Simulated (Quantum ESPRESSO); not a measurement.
# The valence band of CsI as photoemission sees it, part 4 of 17

Aim: the valence spectrum of CsI from He I to hard X-rays, and which orbitals make each feature.

Quantum ESPRESSO 7.5; DFT, PBE, plane waves, ultrasoft GBRV pseudopotentials, scalar-relativistic (the session's first sound run).

So far. Step 2 (The base run: self-consistent run): At this level the gap is 3.89 eV on the k-mesh of the self-consistent run, which can miss the band edges.

## (5) The base run: bands

The bands are solved at chosen points on the fixed potential.

bands.in

```
&control
  calculation = 'bands'
  prefix = 'pes'
  outdir = './tmp'
  pseudo_dir = './pp'
  verbosity = 'high'
/
&system
  ibrav = 0
  nat = 2
  ntyp = 2
  ecutwfc = 40.0
  ecutrho = 200.0
  occupations = 'smearing'
  nbnd = 16
  smearing = 'fd'
  degauss = 0.00147
/
&electrons
  conv_thr = 1.2e-08
  mixing_beta = 0.5
  electron_maxstep = 120
  diago_full_acc = .true.
/
ATOMIC_SPECIES
Cs 132.9055 cs_pbe_v1.uspp.F.UPF
I 126.9045 i_pbe_v1.uspp.F.UPF
CELL_PARAMETERS angstrom
 4.566700000 0.000000000 0.000000000
 0.000000000 4.566700000 0.000000000
 0.000000000 0.000000000 4.566700000
ATOMIC_POSITIONS crystal
Cs 0.000000000 0.000000000 0.000000000
I 0.500000000 0.500000000 0.500000000
K_POINTS crystal
92
 0.00000000 0.00000000 0.00000000 1
 0.00000000 0.03333333 0.00000000 1
 0.00000000 0.06666667 0.00000000 1
 0.00000000 0.10000000 0.00000000 1
 0.00000000 0.13333333 0.00000000 1
 0.00000000 0.16666667 0.00000000 1
 ! [... 84 more points ...]
 0.50000000 0.50000000 0.03333333 1
 0.50000000 0.50000000 0.00000000 1
```

Run with:

```bash
> OMP_NUM_THREADS=1 mpirun -n 4 pw.x -nk 4 -in bands.in > bands.out
```

Output:

```text
[banner, memory and clock lines left out]
Program PWSCF v.7.5 starts

          URL

     Atomic positions and unit cell read from directory:
     ./tmp/pes.save/

     Message from routine setup:
     using ibrav=0 with symmetry is DISCOURAGED, use correct ibrav instead

     G-vector sticks info

     bravais-lattice index     =            0
     lattice parameter (alat)  =       8.6298  a.u.
     unit-cell volume          =     642.6937 (a.u.)^3
     number of atoms/cell      =            2
     number of atomic types    =            2
     number of electrons       =        16.00
     number of Kohn-Sham states=           16
     kinetic-energy cutoff     =      40.0000  Ry
     charge density cutoff     =     200.0000  Ry
     Exchange-correlation= SLA  PW   PBE  PBE
                           (   1   4   3   4   0   0   0)

     celldm(1)=   8.629812  celldm(2)=   0.000000  celldm(3)=   0.000000
     celldm(4)=   0.000000  celldm(5)=   0.000000  celldm(6)=   0.000000

     crystal axes: (cart. coord. in units of alat)
               a(1) = (   1.000000   0.000000   0.000000 )
               a(2) = (   0.000000   1.000000   0.000000 )
               a(3) = (   0.000000   0.000000   1.000000 )

     reciprocal axes: (cart. coord. in units 2 pi/alat)
               b(1) = (  1.000000  0.000000  0.000000 )
               b(2) = (  0.000000  1.000000  0.000000 )
               b(3) = (  0.000000  0.000000  1.000000 )

     PseudoPot. # 1 for Cs read from file:
     ./pp/cs_pbe_v1.uspp.F.UPF
     Pseudo is Ultrasoft + core correction, Zval =  9.0
     Generated by new atomic code, or converted to UPF format
     Using radial grid of  905 points,  6 beta functions with:
                l(1) =   0
                l(2) =   0
                l(3) =   1
                l(4) =   1
                l(5) =   2
                l(6) =   2
     Q(r) pseudized with  6 coefficients,  rinner =    1.500   1.500   1.500
                                                       1.500   1.500

     PseudoPot. # 2 for I  read from file:
     ./pp/i_pbe_v1.uspp.F.UPF
     Pseudo is Ultrasoft + core correction, Zval =  7.0
     Generated by new atomic code, or converted to UPF format
     Using radial grid of  893 points,  6 beta functions with:
                l(1) =   0
                l(2) =   0
                l(3) =   1
                l(4) =   1
                l(5) =   2
                l(6) =   2
     Q(r) pseudized with  8 coefficients,  rinner =    1.500   1.500   1.500
                                                       1.500   1.500

     atomic species   valence    mass     pseudopotential
     Cs                9.00   132.90550     Cs( 1.00)
     I                 7.00   126.90450     I ( 1.00)

     48 Sym. Ops., with inversion, found

                                    s                        frac. trans.

      isym =  1     identity

 cryst.   s( 1) = (     1          0          0      )
                  (     0          1          0      )
                  (     0          0          1      )

 cart.    s( 1) = (  1.0000000  0.0000000  0.0000000 )
                  (  0.0000000  1.0000000  0.0000000 )
                  (  0.0000000  0.0000000  1.0000000 )

      isym =  2     180 deg rotation - cart. axis [0,0,1]

 cryst.   s( 2) = (    -1          0          0      )
                  (     0         -1          0      )
                  (     0          0          1      )

 cart.    s( 2) = ( -1.0000000  0.0000000  0.0000000 )
                  (  0.0000000 -1.0000000  0.0000000 )
                  (  0.0000000  0.0000000  1.0000000 )

      isym =  3     180 deg rotation - cart. axis [0,1,0]

 cryst.   s( 3) = (    -1          0          0      )
                  (     0          1          0      )
                  (     0          0         -1      )

 cart.    s( 3) = ( -1.0000000  0.0000000  0.0000000 )
                  (  0.0000000  1.0000000  0.0000000 )
                  (  0.0000000  0.0000000 -1.0000000 )

      isym =  4     180 deg rotation - cart. axis [1,0,0]

 cryst.   s( 4) = (     1          0          0      )
                  (     0         -1          0      )
                  (     0          0         -1      )

 cart.    s( 4) = (  1.0000000  0.0000000  0.0000000 )
                  (  0.0000000 -1.0000000  0.0000000 )
                  (  0.0000000  0.0000000 -1.0000000 )

      isym =  5     180 deg rotation - cart. axis [1,1,0]

 cryst.   s( 5) = (     0          1          0      )
[...]
cart.    s( 5) = (  0.0000000  1.0000000  0.0000000 )
[...]
isym =  6     180 deg rotation - cart. axis [1,-1,0]

 cryst.   s( 6) = (     0         -1          0      )
[...]
cart.    s( 6) = (  0.0000000 -1.0000000  0.0000000 )
[...]
isym =  7      90 deg rotation - cart. axis [0,0,-1]

 cryst.   s( 7) = (     0         -1          0      )
[...]
cart.    s( 7) = (  0.0000000  1.0000000  0.0000000 )
[...]
isym =  8      90 deg rotation - cart. axis [0,0,1]

 cryst.   s( 8) = (     0          1          0      )
[...]
cart.    s( 8) = (  0.0000000 -1.0000000  0.0000000 )
[...]
isym =  9     180 deg rotation - cart. axis [1,0,1]

 cryst.   s( 9) = (     0          0          1      )
[...]
cart.    s( 9) = (  0.0000000  0.0000000  1.0000000 )
[...]
isym = 10     180 deg rotation - cart. axis [-1,0,1]

 cryst.   s(10) = (     0          0         -1      )
[...]
cart.    s(10) = (  0.0000000  0.0000000 -1.0000000 )
[...]
isym = 11      90 deg rotation - cart. axis [0,1,0]

 cryst.   s(11) = (     0          0         -1      )
[...]
cart.    s(11) = (  0.0000000  0.0000000  1.0000000 )
[...]
isym = 12      90 deg rotation - cart. axis [0,-1,0]

 cryst.   s(12) = (     0          0          1      )
[...]
cart.    s(12) = (  0.0000000  0.0000000 -1.0000000 )
[...]
isym = 13     180 deg rotation - cart. axis [0,1,1]

 cryst.   s(13) = (    -1          0          0      )
[...]
cart.    s(13) = ( -1.0000000  0.0000000  0.0000000 )
[...]
isym = 14     180 deg rotation - cart. axis [0,1,-1]

 cryst.   s(14) = (    -1          0          0      )
[...]
cart.    s(14) = ( -1.0000000  0.0000000  0.0000000 )
[...]
isym = 15      90 deg rotation - cart. axis [-1,0,0]

 cryst.   s(15) = (     1          0          0      )
[...]
cart. coord. in units 2pi/alat
        k(    1) = (   0.0000000   0.0000000   0.0000000), wk =   0.0217391
        k(    2) = (   0.0000000   0.0333333   0.0000000), wk =   0.0217391
        k(    3) = (   0.0000000   0.0666667   0.0000000), wk =   0.0217391
        k(    4) = (   0.0000000   0.1000000   0.0000000), wk =   0.0217391
        k(    5) = (   0.0000000   0.1333333   0.0000000), wk =   0.0217391
        k(    6) = (   0.0000000   0.1666667   0.0000000), wk =   0.0217391
        k(    7) = (   0.0000000   0.2000000   0.0000000), wk =   0.0217391
        k(    8) = (   0.0000000   0.2333333   0.0000000), wk =   0.0217391
        k(    9) = (   0.0000000   0.2666667   0.0000000), wk =   0.0217391
        k(   10) = (   0.0000000   0.3000000   0.0000000), wk =   0.0217391
        k(   11) = (   0.0000000   0.3333333   0.0000000), wk =   0.0217391
        k(   12) = (   0.0000000   0.3666667   0.0000000), wk =   0.0217391
        k(   13) = (   0.0000000   0.4000000   0.0000000), wk =   0.0217391
        k(   14) = (   0.0000000   0.4333333   0.0000000), wk =   0.0217391
        k(   15) = (   0.0000000   0.4666667   0.0000000), wk =   0.0217391
        k(   16) = (   0.0000000   0.5000000   0.0000000), wk =   0.0217391
[...]
cryst. coord.
[...]
k(   85) = (   0.5000000   0.5000000   0.2333333), wk =   0.0217391
        k(   86) = (   0.5000000   0.5000000   0.2000000), wk =   0.0217391
        k(   87) = (   0.5000000   0.5000000   0.1666667), wk =   0.0217391
        k(   88) = (   0.5000000   0.5000000   0.1333333), wk =   0.0217391
        k(   89) = (   0.5000000   0.5000000   0.1000000), wk =   0.0217391
        k(   90) = (   0.5000000   0.5000000   0.0666667), wk =   0.0217391
        k(   91) = (   0.5000000   0.5000000   0.0333333), wk =   0.0217391
        k(   92) = (   0.5000000   0.5000000   0.0000000), wk =   0.0217391

     Dense  grid:    30839 G-vectors     FFT dimensions: (  40,  40,  40)

     Smooth grid:    21975 G-vectors     FFT dimensions: (  36,  36,  36)

     Dynamical RAM for                 wfc:       0.67 MB

     Dynamical RAM for     wfc (w. buffer):       0.67 MB

     Dynamical RAM for           str. fact:       0.94 MB

     Dynamical RAM for           local pot:       0.00 MB

     Dynamical RAM for          nlocal pot:       1.51 MB

     Dynamical RAM for                qrad:       2.27 MB

     Dynamical RAM for          rho,v,vnew:       2.88 MB

     Dynamical RAM for           G-vectors:       1.93 MB

     Dynamical RAM for          h,s,v(r/c):       0.05 MB

     Dynamical RAM for          <psi|beta>:       0.01 MB

     Dynamical RAM for                 psi:       1.34 MB

     Dynamical RAM for                hpsi:       1.34 MB

     Dynamical RAM for                spsi:       1.34 MB

     Dynamical RAM for      wfcinit/wfcrot:       1.35 MB

     Dynamical RAM for           addusdens:      22.35 MB

     Check: negative core charge=   -0.000002

     The potential is recalculated from file :
     ./tmp/pes.save/charge-density

     Starting wfcs are   17 randomized atomic wfcs

     Band Structure Calculation
     Davidson diagonalization with overlap

     Computing kpt #:     1  of    23 on this pool

     Computing kpt #:     2  of    23 on this pool

     Computing kpt #:     3  of    23 on this pool

     Computing kpt #:     4  of    23 on this pool

     Computing kpt #:     5  of    23 on this pool

     Computing kpt #:     6  of    23 on this pool

     Computing kpt #:     7  of    23 on this pool

     Computing kpt #:     8  of    23 on this pool

     Computing kpt #:     9  of    23 on this pool

     Computing kpt #:    10  of    23 on this pool

     Computing kpt #:    11  of    23 on this pool

     Computing kpt #:    12  of    23 on this pool

     Computing kpt #:    13  of    23 on this pool

     Computing kpt #:    14  of    23 on this pool

     Computing kpt #:    15  of    23 on this pool

     Computing kpt #:    16  of    23 on this pool

     Computing kpt #:    17  of    23 on this pool

     Computing kpt #:    18  of    23 on this pool

     Computing kpt #:    19  of    23 on this pool

     Computing kpt #:    20  of    23 on this pool

     Computing kpt #:    21  of    23 on this pool

     Computing kpt #:    22  of    23 on this pool

     Computing kpt #:    23  of    23 on this pool

     ethr =  7.50E-11,  avg # of iterations = 53.3

     End of band structure calculation

          k = 0.0000 0.0000 0.0000 (  2777 PWs)   bands (ev):

   -17.2482  -7.5240  -3.9487  -3.9487  -3.9487   3.0432   3.0432   3.0432
     7.0163   7.3256   7.3256  10.9135  10.9135  10.9135  13.3740  13.3740

          k = 0.0000 0.0333 0.0000 (  2769 PWs)   bands (ev):

   -17.2479  -7.5241  -3.9505  -3.9480  -3.9480   3.0199   3.0416   3.0416
     7.0446   7.3322   7.3502  10.9080  10.9080  10.9186  13.2706  13.3890

          k = 0.0000 0.0667 0.0000 (  2765 PWs)   bands (ev):

   -17.2471  -7.5243  -3.9559  -3.9460  -3.9460   2.9529   3.0370   3.0370
     7.1254   7.3522   7.4246  10.8927  10.8927  10.9338  13.0244  13.4341

          k = 0.0000 0.1000 0.0000 (  2765 PWs)   bands (ev):

   -17.2458  -7.5248  -3.9644  -3.9427  -3.9427   2.8498   3.0295   3.0295
     7.2490   7.3853   7.5493  10.8705  10.8705  10.9588  12.7194  13.5091

          k = 0.0000 0.1333 0.0000 (  2761 PWs)   bands (ev):

   -17.2441  -7.5254  -3.9755  -3.9383  -3.9383   2.7205   3.0193   3.0193
     7.4049   7.4314   7.7222  10.8456  10.8456  10.9934  12.3958  13.6131

          k = 0.0000 0.1667 0.0000 (  2765 PWs)   bands (ev):

   -17.2420  -7.5263  -3.9885  -3.9330  -3.9330   2.5750   3.0070   3.0070
     7.4901   7.5864   7.9361  10.8225  10.8225  11.0369  12.0703  13.7437

          k = 0.0000 0.2000 0.0000 (  2773 PWs)   bands (ev):

   -17.2397  -7.5273  -4.0026  -3.9270  -3.9270   2.4223   2.9929   2.9929
     7.5610   7.7901   8.1801  10.8055  10.8055  11.0886  11.7509  13.8877

          k = 0.0000 0.2333 0.0000 (  2753 PWs)   bands (ev):

   -17.2372  -7.5286  -4.0171  -3.9205  -3.9205   2.2699   2.9778   2.9778
     7.6434   8.0136   8.4425  10.7979  10.7979  11.1473  11.4420  13.5812

          k = 0.0000 0.2667 0.0000 (  2745 PWs)   bands (ev):

[...]
k = 0.0000 0.3000 0.0000 (  2753 PWs)   bands (ev):

[...]
k = 0.0000 0.3333 0.0000 (  2754 PWs)   bands (ev):

[...]
k = 0.0000 0.3667 0.0000 (  2762 PWs)   bands (ev):

[...]
k = 0.0000 0.4000 0.0000 (  2754 PWs)   bands (ev):

[...]
k = 0.0000 0.4333 0.0000 (  2774 PWs)   bands (ev):

[...]
k = 0.0000 0.4667 0.0000 (  2754 PWs)   bands (ev):

[...]
k = 0.0000 0.5000 0.0000 (  2762 PWs)   bands (ev):

[...]
k = 0.5000 0.5000 0.4333 (  2760 PWs)   bands (ev):

[...]
k = 0.5000 0.5000 0.4000 (  2748 PWs)   bands (ev):

[...]
k = 0.5000 0.5000 0.3667 (  2748 PWs)   bands (ev):

[...]
k = 0.5000 0.5000 0.3333 (  2744 PWs)   bands (ev):

   -17.1856  -7.2771  -4.2286  -4.2286  -4.1153   1.9387   1.9387   2.0938
     9.2278   9.8240   9.8240  10.2418  11.6845  11.6845  12.9168  13.0172

          k = 0.5000 0.5000 0.3000 (  2752 PWs)   bands (ev):

   -17.1876  -7.2872  -4.2396  -4.2396  -4.0824   1.9804   1.9804   2.2018
     8.9241   9.7150   9.7150   9.9631  11.8674  11.8674  12.8998  12.9797

          k = 0.5000 0.5000 0.2667 (  2736 PWs)   bands (ev):

   -17.1897  -7.2979  -4.2511  -4.2511  -4.0467   2.0254   2.0254   2.3230
     8.6326   9.6161   9.6161   9.6692  12.0452  12.0452  12.8818  12.9357

          k = 0.5000 0.5000 0.2333 (  2728 PWs)   bands (ev):

   -17.1919  -7.3088  -4.2629  -4.2629  -4.0098   2.0717   2.0717   2.4537
     8.3613   9.3712   9.5284   9.5284  12.2126  12.2126  12.8637  12.8898

          k = 0.5000 0.5000 0.2000 (  2728 PWs)   bands (ev):

[... further rows ...]
```

Elapsed: 15 s, on 4 MPI ranks of Arm Neoverse V2, shared host; 61 s of CPU time.

Numbers from this step:

| Item | Value |
| --- | --- |
| gap on the path | 3.888 eV |
| least direct gap on the path | 3.973 eV |
| valence top on path | 0 eV |

Electronic bands along the path, in eV, zero at the valence-band maximum; v1 is the highest filled band, c1 the lowest empty one:

```tsv
point	v4	v3	v2	v1	c1	c2	c3
Γ	-7.08	-0.09	-0.09	-0.09	3.89	4.20	4.20
X	-7.01	-1.55	-0.23	-0.23	5.22	6.50	6.74
M	-6.97	-0.85	-0.85	0.00	4.26	4.94	6.12
Γ	-7.08	-0.09	-0.09	-0.09	3.89	4.20	4.20
R	-7.33	-1.30	-1.30	-1.30	7.18	7.18	7.18
X	-7.01	-1.55	-0.23	-0.23	5.22	6.50	6.74
jump to R	-7.33	-1.30	-1.30	-1.30	7.18	7.18	7.18
M	-6.97	-0.85	-0.85	0.00	4.26	4.94	6.12
```

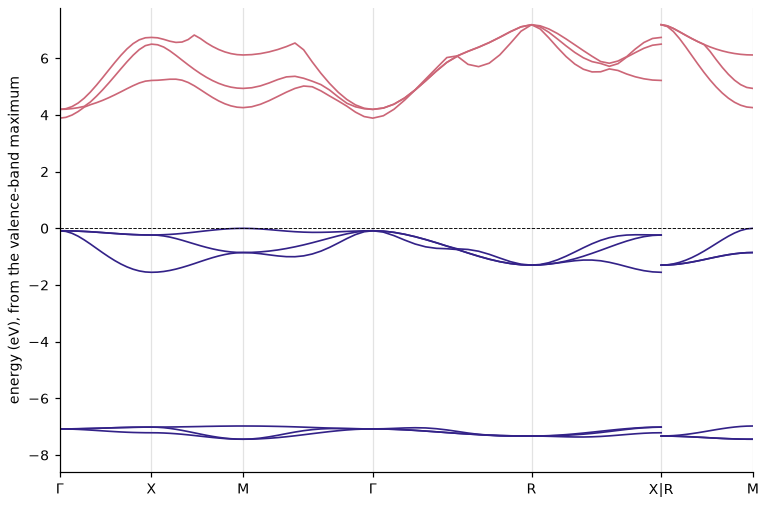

Electronic bands along the path; lines of filled and empty bands in two colours.

At this level the gap is 3.89 eV on the path.

On this path the gap is indirect, 3.89 eV, with the valence top at M and the conduction bottom at Γ. The least direct gap is 3.97 eV.

(Continued in part 5 of 17.)

[Logs are printed without paths, hosts, clocks, repeated set-up lines and the standing remarks that a program may print on its own settings, such as how far it seeks lower states.]

[Hosts, paths, dates, database ids (printed as entryN), source tags and the programs' standing remarks are cut or masked in the printed files.]

[Maps of the electrostatic potential energy from the unnamed code leave out the sawtooth potential of an applied field or a dipole correction, so their vacuum need not be flat; work functions include it.]

[Peak lists hold at most the 14 tallest peaks of each spectrum; further lines can be left out.]
